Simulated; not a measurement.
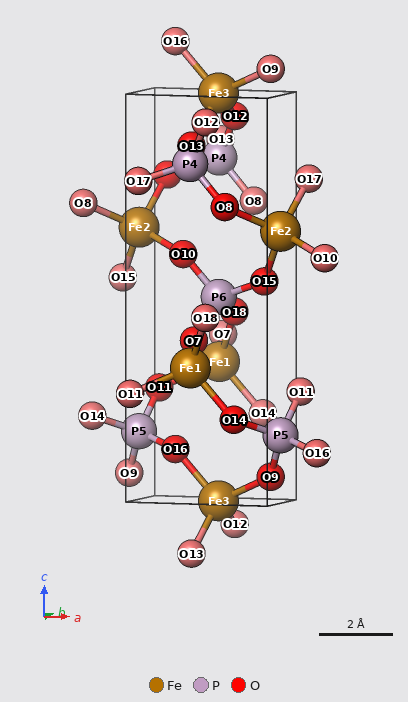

**Figure 1.** The input geometry (ball-and-stick view of the cell of the calculation, seen at an oblique angle; neighbours outside the cell are drawn fainter; atoms are numbered from 1 in the order of the input). Near neighbours in the crystal (not all of them lie inside the picture): Fe has 4 O at 1.85 to 1.86 Å; P has 4 O at 1.53 Å; O has 1 Fe at 1.85 to 1.86 Å and 1 P at 1.53 Å.

## FePO$_{4}$: field-gradient calculation (part 1 of 2)

The run: field-gradient calculation of FePO$_{4}$ (P3₁21, 18 atoms in the cell). Method and program: DFT, PBE, plane-wave PAW, default files, scalar-relativistic, frozen cores, spin-polarised.

The structure derives from an entry of the Crystallography Open Database. Figures and captions count atoms from 1; the log counts them from 0 in places.

**The input**
```yaml
crystal:
  lattice:
    - [5.021, 0.0, 0.0]
    - [-2.5105, 4.3483135524, 0.0]
    - [0.0, 0.0, 11.229]
  atoms:
    - { symbol: Fe, position: [0.4566, 0.0, 0.3333333333], spin: 5.0 }
    - { symbol: Fe, position: [0.0, 0.4566, 0.6666666667], spin: 5.0 }
    - { symbol: Fe, position: [0.5434, 0.5434, 0.0], spin: 5.0 }
    - { symbol: P, position: [0.455, 0.0, 0.8333333333] }
    - { symbol: P, position: [0.0, 0.455, 0.1666666667] }
    - { symbol: P, position: [0.545, 0.545, 0.5] }
    - { symbol: O, position: [0.416, 0.32, 0.3953] }
    - { symbol: O, position: [0.68, 0.096, 0.7286333333] }
    - { symbol: O, position: [0.904, 0.584, 0.0619666667] }
    - { symbol: O, position: [0.32, 0.416, 0.6047] }
    - { symbol: O, position: [0.096, 0.68, 0.2713666667] }
    - { symbol: O, position: [0.584, 0.904, 0.9380333333] }
    - { symbol: O, position: [0.409, 0.2662, 0.8737] }
    - { symbol: O, position: [0.7338, 0.1428, 0.2070333333] }
    - { symbol: O, position: [0.8572, 0.591, 0.5403666667] }
    - { symbol: O, position: [0.2662, 0.409, 0.1263] }
    - { symbol: O, position: [0.1428, 0.7338, 0.7929666667] }
    - { symbol: O, position: [0.591, 0.8572, 0.4596333333] }
magnetization:
  spin_polarized: true
kpoints:
  mp_grid: { grid: [6, 6, 2] }
scf:
  occupations: { method: fermi_dirac, width: 0.02 }
hamiltonian:
  xc: pbe
  pseudopotentials: { kind: paw, frozen_core: stored }
output:
  forces: true
  stress: true
  populations: true
  efg: { quadrupole_moments_barn: { Fe: 0.16, O: -0.02558 } }
```

Machine: 4 threads of Intel Xeon (Sapphire Rapids), 64 GiB of memory available, shared host.

Run as:
```bash
dft run input.yaml --threads 4 --pin off --max-ram 8192MiB --backend cpu --events-out ev --progress --plain --runs-dir out
```

**What the program printed**
```
Warning: where an SCF of this run starts from atoms to list the orders of its open shells, Fe (sites 0, 1, 2, from 0) starts with 4.00 μB on its 3d shell, in the place of the 5.00 μB that the deck gives it: its open shells can hold no more by Hund's first rule. To start from spheres of the given moment, type scf.initial_density.shell_occupations: []
Engine: dft, x86_64-unknown-linux-gnu
Pseudopotentials: kind: paw
Pseudopotential: Fe, paw, valence charge 16, recommended cutoff 420 eV (normal), Fe.paw
Pseudopotential: P, paw, valence charge 5, recommended cutoff 420 eV (normal), P.paw
Pseudopotential: O, paw, valence charge 6, recommended cutoff 420 eV (normal), O.paw
Functional definition: PBE
  parameter kappa = 0.804
  parameter beta = 0.06672455060314922
  exchange = pbe_x(kappa = kappa, mu = beta*pi^2/3)
  correlation = pbe_c(beta = beta)
Crystal: 18 atoms, lattice volume = 245.161 Å³
Basis set: ecut = 420 eV, 4891 PW (Γ), exchange–correlation on 72×72×160 points (8 copies of the dense FFT grid, shifted against one another)
Bands: 93, of which v1, the nominal top of the filled ones, is band 68 counted from 1 (67 counted from 0)
Symmetry: 6 space group operations
Space group: P3121 (ITA 152), of the structure as read, at distance tolerance 6.3e-5 Å
Magnetic group: BNS 152.33 (UNI 1263), of the structure as read, at distance tolerance 6.3e-5 Å
k-points: 14 of 72 (time reversal used)
Non-local potential: Fe, projectors of the file, l = 0: 3, l = 1: 2, l = 2: 3, l = 3: 1
Non-local potential: P, projectors of the file, l = 0: 2, l = 1: 2, l = 2: 2
Non-local potential: O, projectors of the file, l = 0: 2, l = 1: 2, l = 2: 1
PAW form: soft (Blöchl's): semilocal exchange-correlation on the pseudo side does not see the compensation charge
PAW one-centre angular grid: Fe, 590 points (default); XC on 64 Gauss nodes
PAW one-centre angular grid: P, 110 points (default); XC on 64 Gauss nodes
PAW one-centre angular grid: O, 110 points (default); XC on 64 Gauss nodes
Initial density: superposition of atomic densities (chi_scale 0.1, normalization cell, long waves kept (reshape's long-wave potential 0.05 eV rms))
Starting moments: Σ|m| = 15 μB on 3 of 18 sites
Initial wavefunctions: pseudopotential atomic-orbital guess
Functional: x = pbe(κ = 0.804, μ = 0.2195149727645171), c = pbe(β = 0.06672455060314922)
SCF iter   1: F=—  HF=-22526.749166 eV  |F-HF|=—  |Δ(HF+E_count)|=         —  Δρ=8.49e-2 (↑8.49e-2 ↓4.62e-2)  dr2=3.91e1  dr2_m=2.05e0  M=14.998 μB ∫|m|=14.998 μB  β_m=0.30  ethr=3.10e-3  ⟨swp⟩=7.4  Hψ=11567  notcnv=0  defer=74
Mixer restart at iter 1: flushing history
preconditioner: auto → Resta (q_TF=auto, 2.470 Å⁻¹)  ε∞=4.0  [insulator: Δε(μ)=0.215 eV  Ē_g=14.499 eV  σ=0.020 eV  W_gap=0.99  n_scr=50 (ndim 8)  ℏωp=25.0 eV  f_vac=0.100  D(μ)=0.10/eV (n_scr^D=0)  ε∞_Penn≈4.0]
spin=Collinear: Resta preconditioning applied to the charge; magnetization (m = ρ↑ − ρ↓) channel mixes plain (no charge-response kernel on spin).
SCF iter   2: F=—  HF=-22522.107872 eV  |F-HF|=—  |Δ(HF+E_count)|=    4.64e0  Δρ=4.31e-2 (↑4.31e-2 ↓2.71e-2)  dr2=7.86e0  dr2_m=1.23e0  M=15.000 μB ∫|m|=15.003 μB  β_m=0.39  ethr=3.10e-3  ⟨swp⟩=3.6  Hψ=5535  notcnv=0  defer=428
SCF iter   3: F=—  HF=-22520.584342 eV  |F-HF|=—  |Δ(HF+E_count)|=    1.52e0  Δρ=1.74e-2 (↑1.74e-2 ↓1.69e-2)  dr2=1.36e0  dr2_m=2.54e-1  M=15.000 μB ∫|m|=15.009 μB  β_m=0.47  ethr=3.10e-3  ⟨swp⟩=2.8  Hψ=4387  notcnv=0  defer=426
SCF iter   4: F=—  HF=-22520.537693 eV  |F-HF|=—  |Δ(HF+E_count)|=   4.66e-2  Δρ=9.06e-3 (↑5.23e-3 ↓9.06e-3)  dr2=2.22e-1  dr2_m=3.57e-2  M=15.000 μB ∫|m|=15.022 μB  β_m=0.59  ethr=1.01e-3  ⟨swp⟩=3.3  Hψ=4120  notcnv=0  defer=426
SCF iter   5: F=—  HF=-22520.597006 eV  |F-HF|=—  |Δ(HF+E_count)|=         —  Δρ=4.25e-3 (↑1.47e-3 ↓4.25e-3)  dr2=7.54e-2  dr2_m=5.67e-3  M=15.000 μB ∫|m|=15.031 μB  β_m=0.59  ethr=1.64e-4  ⟨swp⟩=3.0  Hψ=4545  notcnv=0  defer=426
SCF iter   6: F=—  HF=-22520.607917 eV  |F-HF|=—  |Δ(HF+E_count)|=   1.09e-2  Δρ=1.72e-3 (↑7.06e-4 ↓1.72e-3)  dr2=1.29e-2  dr2_m=1.24e-3  M=15.000 μB ∫|m|=15.030 μB  β_m=0.78  ethr=5.58e-5  ⟨swp⟩=3.1  Hψ=3589  notcnv=0  defer=426
SCF iter   7: F=—  HF=-22520.617936 eV  |F-HF|=—  |Δ(HF+E_count)|=   1.00e-2  Δρ=7.32e-4 (↑2.72e-4 ↓7.32e-4)  dr2=2.07e-3  dr2_m=1.54e-4  M=15.000 μB ∫|m|=15.029 μB  β_m=0.89  ethr=9.52e-6  ⟨swp⟩=2.8  Hψ=4048  notcnv=0  defer=426
SCF iter   8: F=—  HF=-22520.619065 eV  |F-HF|=—  |Δ(HF+E_count)|=   1.13e-3  Δρ=3.72e-4 (↑1.25e-4 ↓3.72e-4)  dr2=5.55e-4  dr2_m=4.24e-5  M=15.000 μB ∫|m|=15.029 μB  β_m=0.95  ethr=1.53e-6  ⟨swp⟩=2.5  Hψ=3543  notcnv=0  defer=426
SCF iter   9: F=—  HF=-22520.619184 eV  |F-HF|=—  |Δ(HF+E_count)|=   1.19e-4  Δρ=5.24e-5 (↑5.24e-5 ↓4.99e-5)  dr2=1.69e-5  dr2_m=1.97e-7  M=15.000 μB ∫|m|=15.029 μB  β_m=0.80  ethr=4.11e-7  ⟨swp⟩=2.4  Hψ=4183  notcnv=0  defer=426
SCF iter  10: F=—  HF=-22520.619194 eV  |F-HF|=—  |Δ(HF+E_count)|=   1.02e-5  Δρ=1.03e-5 (↑9.61e-6 ↓1.03e-5)  dr2=8.07e-7  dr2_m=3.88e-8  M=15.000 μB ∫|m|=15.029 μB  β_m=0.90  ethr=1.25e-8  ⟨swp⟩=2.5  Hψ=4150  notcnv=0  defer=426
SCF iter  11: F=—  HF=-22520.619195 eV  |F-HF|=—  |Δ(HF+E_count)|=   1.01e-6  Δρ=5.13e-6 (↑3.05e-6 ↓5.13e-6)  dr2=1.69e-7  dr2_m=7.25e-9  M=15.000 μB ∫|m|=15.029 μB  β_m=0.93  ethr=5.97e-10  ⟨swp⟩=2.2  Hψ=3957  notcnv=0  defer=426
SCF iter  12: F=-22520.619195 eV  HF=-22520.619195 eV  |F-HF|=2.52e-8  |Δ(HF+E_count)|=   1.41e-7  Δρ=2.61e-6 (↑2.61e-6 ↓2.07e-6)  dr2=4.10e-8  dr2_m=5.04e-10  M=15.000 μB ∫|m|=15.029 μB  ethr=7.41e-11  ⟨swp⟩=14.2  Hψ=15958  notcnv=0
SCF 1 converged in 12 iterations: F = -22520.619195 eV  dr2 = 4.10e-8
  greatest PAW one-centre occupation: 1.003 electrons in one spin orbital (limit 2), on the Fe atom at site 0 (counted from 0), in its partial waves of l = 1
```

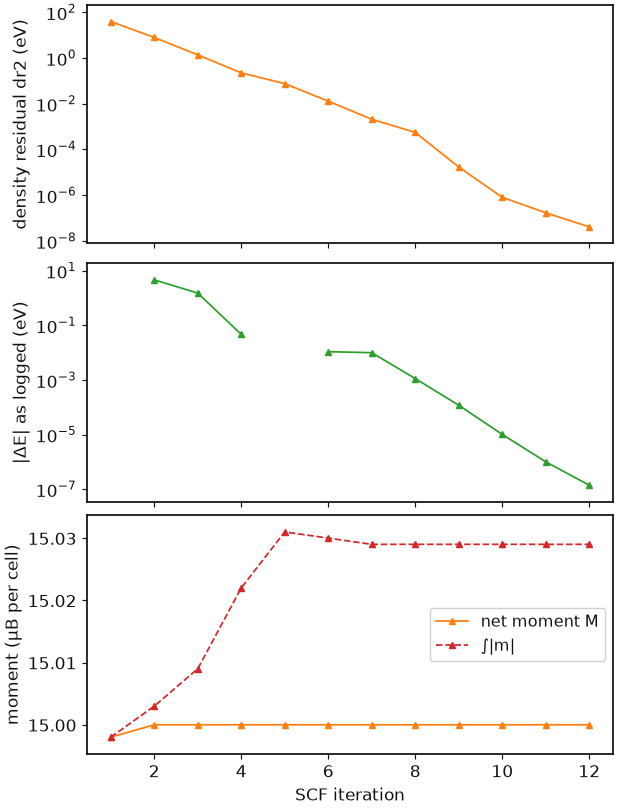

**Figure 2.** Convergence of the self-consistent field: density residual dr2, size of the energy change and magnetic moment against the SCF iteration. The residual falls at every step. The net moment stays at 15.0 μB per cell.

```
WARN: an SCF from ferrimagnetic starting moments (-5.00, 5.00, 5.00, 0.00, 0.00, 0.00, 0.00, 0.00, 0.00, 0.00, 0.00, 0.00, 0.00, 0.00, 0.00, 0.00, 0.00, 0.00 Bohr magnetons, atom by atom) was not made, by what the run has read of turns of its moments that order reads lower: the deck asks for what bars it, or types moments that do (magnetization.spin_polarized, in the input reference, names some of the keys), or the run goes by scf.lower_state_search: light, the default, which as a rule tries one only behind a close that has lost an order of both signs, or on which an open d or half-filled 4f shell of a PAW file has lost a moment that was set nearer to Hund's than to what is left; or, under a Hubbard U, one that names an f shell that the input leaves bare beside given moments, or a larger moment for a shell of low spin that is given one. standard, with a start from the atoms, tries one behind each close (in a relaxation, ahead of its steps or at their end). To set out from that order, type those moments (crystal.atoms[].spin; where shells were raised to Hund's moment, beside crystal.symmetry.detect: false) under scf.lower_state_search: light. The bands of the close that named these starting moments, or of the one ahead of a search that led to it (under cold or Methfessel-Paxton smearing those of the Gaussian ahead of it) read a cost of -88.74 meV for the turn to them, carried on from a small turn (-88.74 by the pairs of d shells alone)
SCF converged after 12 iterations
Magnetization: 15.0000 μB (75.0000 up, 60.0000 down)
Absolute magnetization: 15.0294 μB (∫|ρ↑−ρ↓|, with the PAW one-centre terms)
Spin contamination: 0.0135 ħ² per cell (⟨S²⟩ above its minimum at these occupations)
Per-site moments (μB) at R_I (Å): [(3.6108915331332008, 0.7644961347429855), (3.6108915331331977, 0.7644961347429856), (3.610891533133201, 0.7644961347429858), (0.01886195542684152, 0.6318508032861261), (0.018861955426841482, 0.6318508032861261), (0.018861955426841617, 0.6318508032861263), (0.15256411638039635, 0.6318508032861263), (0.15256411638039602, 0.6318508032861261), (0.1525641163803963, 0.6318508032861261), (0.15256411638039663, 0.6318508032861263), (0.15256411638039646, 0.6318508032861265), (0.1525641163803954, 0.6318508032861265), (0.15408987497744261, 0.6328865666711337), (0.15408987497744275, 0.6328865666711335), (0.15408987497744245, 0.6328865666711333), (0.1540898749774426, 0.6328865666711335), (0.15408987497744242, 0.6328865666711335), (0.15408987497744273, 0.6328865666711333)]
Free energy (F): -22520.619195 eV
Harris-Foulkes:  -22520.619195 eV  (|F-HF|=2.52e-8)
Internal energy: -22520.619195 eV  (E = F + TS)
E sigma→0 (E₀):  -22520.619195 eV
Fermi energy:    4.745246 eV
--- Per-component energies (eV) ---
  E_band       = -1739.793588
  E_kinetic    = 3370.534301
  E_local      = -16545.669462  (includes V_loc(G=0)·N_el)
  E_nonlocal   = 1347.389549
  E_hartree    = 6599.173669
  E_xc         = -1417.995111
  E_vxc        = -1759.336335  (∫ρ·V_xc dr)
  E_paw        = -7711.475339  (= ΣΔE_a)
  E_vpaw       = -1351.115004  (= ΣTr[D̂ρ^β])
  E_aug_tail   = 0.032418  (compensation charges beyond the density's cutoff)
  E_ewald      = -8162.609220
  E_smearing   = -0.000000  (= −TS)
  E_closure    = 0.000000  (closes the sum)
  Σ components = -22520.619195   (vs F -22520.619195, Δ=0.00e0)
--- Forces (eV/Å), atoms counted from 1 ---
  atom   1  Fe    -0.06686326    -0.00000000    -0.00000000
  atom   2  Fe     0.03343163    -0.05790529     0.00000000
  atom   3  Fe     0.03343163     0.05790529    -0.00000000
  atom   4  P     -0.16824438    -0.00000000    -0.00000000
  atom   5  P      0.08412219    -0.14570391     0.00000000
  atom   6  P      0.08412219     0.14570391     0.00000000
  atom   7  O     -0.18732820    -0.33762706    -0.51735759
  atom   8  O      0.38605772     0.00658255    -0.51735759
  atom   9  O     -0.19872951     0.33104451    -0.51735759
  atom  10  O     -0.19872951    -0.33104451     0.51735759
  atom  11  O     -0.18732820     0.33762706     0.51735759
  atom  12  O      0.38605772    -0.00658255     0.51735759
  atom  13  O     -0.39295710     0.27586879    -0.02820349
  atom  14  O     -0.04243084    -0.47824522    -0.02820349
  atom  15  O      0.43538793     0.20237643    -0.02820349
  atom  16  O      0.43538793    -0.20237643     0.02820349
  atom  17  O     -0.39295710    -0.27586879     0.02820349
  atom  18  O     -0.04243084     0.47824522     0.02820349
  max |Σ_I F_I| component: 2.22e-16 eV/Å
--- Stress (GPa, compression-positive) ---
        6.254108      -0.000000       0.000000
        0.000000       6.254108       0.000000
        0.000000       0.000000       6.857673
  P = ⅓ Tr σ = 6.4553 GPa (64.553 kbar)
```

The run behind this (18 atoms in its input) took 29 s (wall time) on 4 threads of Intel Xeon Platinum 8488C (Sapphire Rapids). The machine was shared, so the time is rough. The program was a development build.
